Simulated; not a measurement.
**AgCH₃ (singlet): one geometry, many settings at a displaced geometry (v2)**

Aim: run AgCH₃ (singlet) at one geometry under a spread of methods and options, and see what each costs and gives.

Program: an electronic-structure code, Gaussian basis. Level of theory: the settings change from run to run. These are calculated values, not measurements.

11 further runs of the same task are left out: 4 that didn't finish, 7 set aside as unsound or not needed.

### Step 1. The system

The geometry is a PBE0/def2-TZVP stationary point (not a proven minimum) with its atoms shifted at random (size 0.100 Å). No spin-orbit coupling is included. Elements past krypton take def2 core potentials.

5 atoms, charge 0, spin multiplicity 1.

Atoms are counted from 1 here; the program's logs count them from 0.

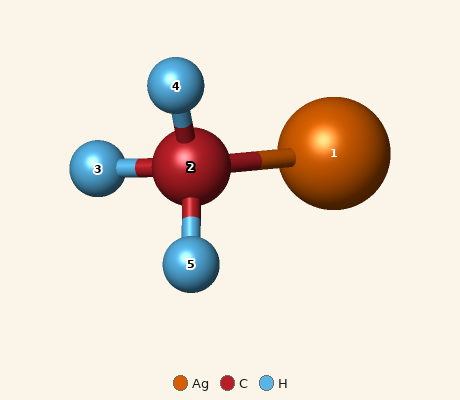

The structure; silver orange, carbon red, hydrogen blue; atoms are numbered from 1 in the order of the file.

### Step 2. CCSD(T) on RHF/def2-SVP

in.yaml reads:

```yaml
crystal:
  periodic: [false, false, false]
  atoms:
    - {symbol: Ag, position_ang: [-0.245645, 0.002758, 0.000809]}
    - {symbol: C, position_ang: [1.675580, -0.004085, 0.000675]}
    - {symbol: H, position_ang: [2.078804, -1.075188, -0.004282]}
    - {symbol: H, position_ang: [2.178285, 0.428287, 0.903700]}
    - {symbol: H, position_ang: [2.065071, 0.400390, -0.994026]}
basis:
  gaussian: {orbitals: def2-SVP}
magnetization: {spin_polarized: false}
correlation: {method: ccsd_t, electrons: all}
```

Started as:

```sh
$ dft run in.yaml --threads 1 --pin off --events-out ev --progress --plain --max-ram 2393MiB
```

What it wrote:

```text
Functional definition: HF
  name "HF"
  cite "Fock, Z. Phys. 61, 126 (1930) doi:10.1007/BF01340294"
  parent pbe
  exchange = exact_x
  correlation = 0
632 factors; integrals over basis functions are off by at most 1.1e-3 eV
mean field evaluation 1: about -5048.6901 eV, gradient 2.8e1 eV
mean field evaluation 2: about -5048.7133 eV, gradient 2.8e1 eV
mean field evaluation 4: about -5050.5641 eV, gradient 2.2e0 eV
mean field evaluation 8: about -5050.5973 eV, gradient 3.3e-1 eV
mean field evaluation 16: about -5050.5989 eV, gradient 1.8e-6 eV
mean field -5050.59888359 eV, -185.6060855532 hartree, gradient 1.8e-6 eV, S^2 0.000000; 0 other end points of the search recorded, 0 dependent functions left out
reference -5050.59888359 eV, -185.6060855532 hartree; 14, 14 occupied and 46, 46 virtual orbitals, 632 factors
second order -14.08153769 eV of doubles, -0.00000000 eV of singles
cycle   1  -13.56340409 eV  change    5.2e-1 eV  update   1.1e-1
cycle   2  -13.93662055 eV  change   -3.7e-1 eV  update   3.6e-2
cycle   3  -14.03697947 eV  change   -1.0e-1 eV  update   2.7e-2
cycle   4  -14.02175784 eV  change    1.5e-2 eV  update   1.3e-2
cycle   5  -14.01998236 eV  change    1.8e-3 eV  update   6.3e-3
cycle   6  -14.02445385 eV  change   -4.5e-3 eV  update   2.1e-3
cycle   7  -14.02321374 eV  change    1.2e-3 eV  update   8.5e-4
cycle   8  -14.02322825 eV  change   -1.5e-5 eV  update   2.6e-4
cycle   9  -14.02343733 eV  change   -2.1e-4 eV  update   9.1e-5
cycle  10  -14.02341556 eV  change    2.2e-5 eV  update   2.8e-5
perturbative correction -0.45052859 eV, -0.0165566204 hartree
Total energy: -5065.07282775 eV, -186.1379931902 hartree
```

Run time: 8.5 s. Hardware: 1 thread of AMD EPYC, shared host.

From the report: correlation -14.4739 eV; T1 0.022; largest double amplitude 0.04.

### Step 3. MP2 on RHF/def2-mTZVP

in.yaml, as its differences from that of step 2:

```diff
@@ -9,4 +9,4 @@
 basis:
-  gaussian: {orbitals: def2-SVP}
+  gaussian: {orbitals: def2-mTZVP, point_charges: [{charge: -1.00, position_ang: [5.549, 0.775, -0.360]}]}
 magnetization: {spin_polarized: false}
-correlation: {method: ccsd_t, electrons: all}
+correlation: {method: mp2, electrons: all}
```

The command is unchanged.

What it wrote:

```text
Functional definition: HF
  name "HF"
  cite "Fock, Z. Phys. 61, 126 (1930) doi:10.1007/BF01340294"
  parent pbe
  exchange = exact_x
  correlation = 0
670 factors; integrals over basis functions are off by at most 1.1e-3 eV
mean field evaluation 1: about -5050.2376 eV, gradient 3.3e1 eV
mean field evaluation 2: about -5050.2474 eV, gradient 3.3e1 eV
mean field evaluation 4: about -5052.1603 eV, gradient 1.9e0 eV
mean field evaluation 8: about -5052.1849 eV, gradient 2.4e-3 eV
mean field -5052.18493024 eV, -185.6643716922 hartree, gradient 1.9e-6 eV, S^2 0.000000; 0 other end points of the search recorded, 0 dependent functions left out
reference -5052.18493024 eV, -185.6643716922 hartree; 14, 14 occupied and 47, 47 virtual orbitals, 670 factors
second order -10.73179558 eV of doubles, -0.00000000 eV of singles
Total energy: -5062.91672581 eV, -186.0587579054 hartree
```

Run time: 2.4 s. Hardware: 1 thread of AMD EPYC, shared host.

### Step 4. BCCD(T) on RHF/def2-SVP

in.yaml, as its differences from that of step 3:

```diff
@@ -9,4 +9,5 @@
 basis:
-  gaussian: {orbitals: def2-mTZVP, point_charges: [{charge: -1.00, position_ang: [5.549, 0.775, -0.360]}]}
+  gaussian: {orbitals: def2-SVP}
 magnetization: {spin_polarized: false}
-correlation: {method: mp2, electrons: all}
+correlation: {method: bccd_t, electrons: outside_noble_gas}
+accuracy: high
```

Same command.

What it wrote:

```text
Functional definition: HF
  name "HF"
  cite "Fock, Z. Phys. 61, 126 (1930) doi:10.1007/BF01340294"
  parent pbe
  exchange = exact_x
  correlation = 0
1367 factors; integrals over basis functions are off by at most 3.1e-9 eV
mean field evaluation 1: about -5048.6882 eV, gradient 2.8e1 eV
mean field evaluation 2: about -5048.7137 eV, gradient 2.8e1 eV
mean field evaluation 4: about -5050.5643 eV, gradient 2.2e0 eV
mean field evaluation 8: about -5050.5975 eV, gradient 3.3e-1 eV
mean field evaluation 16: about -5050.5990 eV, gradient 2.2e-8 eV
mean field -5050.59902815 eV, -185.6060908656 hartree, gradient 1.4e-8 eV, S^2 0.000000; 0 other end points of the search recorded, 0 dependent functions left out
5 core orbitals not correlated: weight in the atoms' cores, before any rotation towards them, 1.000 or more for the frozen orbitals, at most 0.000 for the correlated occupied ones
reference -5050.59902815 eV, -185.6060908656 hartree; 9, 9 occupied and 46, 46 virtual orbitals, 1367 factors
second order -11.42898874 eV of doubles, -0.00000000 eV of singles
cycle   1  -11.23614156 eV  change    1.9e-1 eV  update   8.7e-2
cycle   2  -11.46607106 eV  change   -2.3e-1 eV  update   2.9e-2
cycle   3  -11.54563435 eV  change   -8.0e-2 eV  update   2.2e-2
cycle   4  -11.52979228 eV  change    1.6e-2 eV  update   9.9e-3
cycle   5  -11.52110525 eV  change    8.7e-3 eV  update   5.2e-3
cycle   6  -11.52148563 eV  change   -3.8e-4 eV  update   1.5e-3
cycle   7  -11.52154107 eV  change   -5.5e-5 eV  update   6.4e-4
cycle   8  -11.52120933 eV  change    3.3e-4 eV  update   2.0e-4
cycle   9  -11.52133398 eV  change   -1.2e-4 eV  update   7.0e-5
cycle  10  -11.52132904 eV  change    4.9e-6 eV  update   2.2e-5
cycle  11  -11.52133317 eV  change   -4.1e-6 eV  update   7.6e-6
cycle  12  -11.52133892 eV  change   -5.8e-6 eV  update   2.0e-6
cycle  13  -11.52133746 eV  change    1.5e-6 eV  update   6.2e-7
cycle  14  -11.52133788 eV  change   -4.2e-7 eV  update   2.1e-7
cycle  15  -11.52133792 eV  change   -4.4e-8 eV  update   7.3e-8
cycle  16  -11.52133789 eV  change    3.3e-8 eV  update   3.9e-8
cycle  17  -11.52133787 eV  change    2.3e-8 eV  update   2.4e-8
cycle  18  -11.52133811 eV  change   -2.4e-7 eV  update   1.1e-7
cycle  19  -11.52133806 eV  change    5.2e-8 eV  update   3.0e-8
cycle  20  -11.52133807 eV  change   -1.0e-8 eV  update   9.9e-9
cycle  21  -11.52133807 eV  change  -5.8e-10 eV  update   6.2e-9
cycle  22  -11.52133807 eV  change   1.9e-10 eV  update   3.0e-9
cycle  23  -11.52133807 eV  change  -8.5e-10 eV  update   1.4e-9
perturbative correction -0.38860196 eV, -0.0142808586 hartree
Total energy: -5062.50896818 eV, -186.0437730888 hartree
```

Wall time 16 s (1 thread of AMD EPYC, shared host); peak memory 0.28 GiB.

From the report: correlation -11.9099 eV; largest double amplitude 0.04.

### Step 5. MP2 on RHF/def2-SVP

in.yaml, as its differences from that of step 4:

```diff
@@ -11,3 +11,3 @@
 magnetization: {spin_polarized: false}
-correlation: {method: bccd_t, electrons: outside_noble_gas}
-accuracy: high
+correlation: {method: mp2, electrons: outside_noble_gas}
+output: {forces: true}
```

Launched as before.

What it wrote:

```text
Functional definition: HF
  name "HF"
  cite "Fock, Z. Phys. 61, 126 (1930) doi:10.1007/BF01340294"
  parent pbe
  exchange = exact_x
  correlation = 0
632 factors; integrals over basis functions are off by at most 1.1e-3 eV
mean field evaluation 1: about -5048.6901 eV, gradient 2.8e1 eV
mean field evaluation 2: about -5048.7133 eV, gradient 2.8e1 eV
mean field evaluation 4: about -5050.5641 eV, gradient 2.2e0 eV
mean field evaluation 8: about -5050.5973 eV, gradient 3.3e-1 eV
mean field evaluation 16: about -5050.5989 eV, gradient 1.8e-6 eV
mean field -5050.59888359 eV, -185.6060855532 hartree, gradient 1.8e-6 eV, S^2 0.000000; 0 other end points of the search recorded, 0 dependent functions left out
5 core orbitals not correlated: weight in the atoms' cores, before any rotation towards them, 1.000 or more for the frozen orbitals, at most 0.000 for the correlated occupied ones
reference -5050.59888359 eV, -185.6060855532 hartree; 9, 9 occupied and 46, 46 virtual orbitals, 632 factors
second order -11.42895789 eV of doubles, -0.00000000 eV of singles
the calculation of the forces begins
Total energy: -5062.02784148 eV, -186.0260920087 hartree
Atom 0 at    -0.245645     0.002758     0.000809 Å, force    -2.359966     0.049963     0.105162 eV/Å
Atom 1 at     1.675580    -0.004085     0.000675 Å, force     3.939346    -1.304724    -0.716467 eV/Å
Atom 2 at     2.078804    -1.075188    -0.004282 Å, force    -0.748575     0.955356     0.008473 eV/Å
Atom 3 at     2.178285     0.428287     0.903700 Å, force    -0.463607     0.272319    -0.761186 eV/Å
Atom 4 at     2.065071     0.400390    -0.994026 Å, force    -0.367197     0.027086     1.364017 eV/Å
Dipole moment:    -0.437299    -0.014292    -0.023647 e Å
```

It took 3.5 s on 1 thread of AMD EPYC, shared host.

### Step 6. CISD/def2-SVP

in.yaml, as its differences from that of step 5:

```diff
@@ -9,5 +9,3 @@
 basis:
-  gaussian: {orbitals: def2-SVP}
-magnetization: {spin_polarized: false}
-correlation: {method: mp2, electrons: outside_noble_gas}
-output: {forces: true}
+  gaussian: {orbitals: def2-SVP, fitting: {mean_field: def2-universal-jkfit}}
+correlation: {active_space: {ras: {orbitals: [9, 0, 46], electrons: 18, max_holes: 2, max_particles: 2}, fixed_orbitals: true}}
```

The command is unchanged.

What it wrote:

```text
Functional definition: HF
  name "HF"
  cite "Fock, Z. Phys. 61, 126 (1930) doi:10.1007/BF01340294"
  parent pbe
  exchange = exact_x
  correlation = 0
384 factors; integrals over basis functions are off by at most 2.6e-1 eV
mean field evaluation 1: about -5048.7112 eV, gradient 2.8e1 eV
mean field evaluation 2: about -5049.9666 eV, gradient 1.7e1 eV
mean field evaluation 4: about -5050.5930 eV, gradient 5.9e-1 eV
mean field evaluation 8: about -5050.5986 eV, gradient 1.6e-6 eV
mean field -5050.59860400 eV, -185.6060752783 hartree, gradient 1.6e-6 eV, S^2 0.000000; 0 other end points of the search recorded, 0 dependent functions left out
reference -5050.59860400 eV, -185.6060752783 hartree; 14, 14 occupied and 46, 46 virtual orbitals, 384 factors
state -5061.02825122 eV, -185.9893577443 hartree
Total energy: -5061.02825122 eV, -185.9893577443 hartree
```

Wall time 22 s (1 thread of AMD EPYC, shared host).

From the report: 246,745 determinants.

### Step 7. The runs in one table

Where basis and cores are those of an earlier RCCSDT(Q)/def2-SVP run (-5062.5151 eV), and the state is the same kind, the miss against it is given.

| level | correlated | functions | energy (eV) | from RCCSDT(Q) (meV) | time |
| --- | --- | --- | --- | --- | --- |
| CCSD(T) on RHF/def2-SVP | all | 60 | -5065.0728 |  | 8.5 s |
| MP2 on RHF/def2-mTZVP (beside a point charge) | all | 61 | -5062.9167 |  | 2.4 s |
| BCCD(T) on RHF/def2-SVP | outside noble gas | 60 | -5062.5090 | 6.2 | 16 s |
| MP2 on RHF/def2-SVP | outside noble gas | 60 | -5062.0278 | 487.3 | 3.5 s |
| CISD/def2-SVP | outside noble gas | 60 | -5061.0283 | 1486.9 | 22 s |

### Step 8. Results

| quantity | value |
| --- | --- |
| runs | 5 |
| quickest | MP2 on RHF/def2-mTZVP (beside a point charge), 2.4 s |
| slowest | CISD/def2-SVP, 22 s |

In words: Total energies in different bases, with other cores or another treatment of relativity can't be set against each other. CISD/def2-SVP took 9 times as long as MP2 on RHF/def2-mTZVP (beside a point charge); the jobs differ in more than the method. Among the correlated runs with a miss given, it spans +6 to +1487 meV.
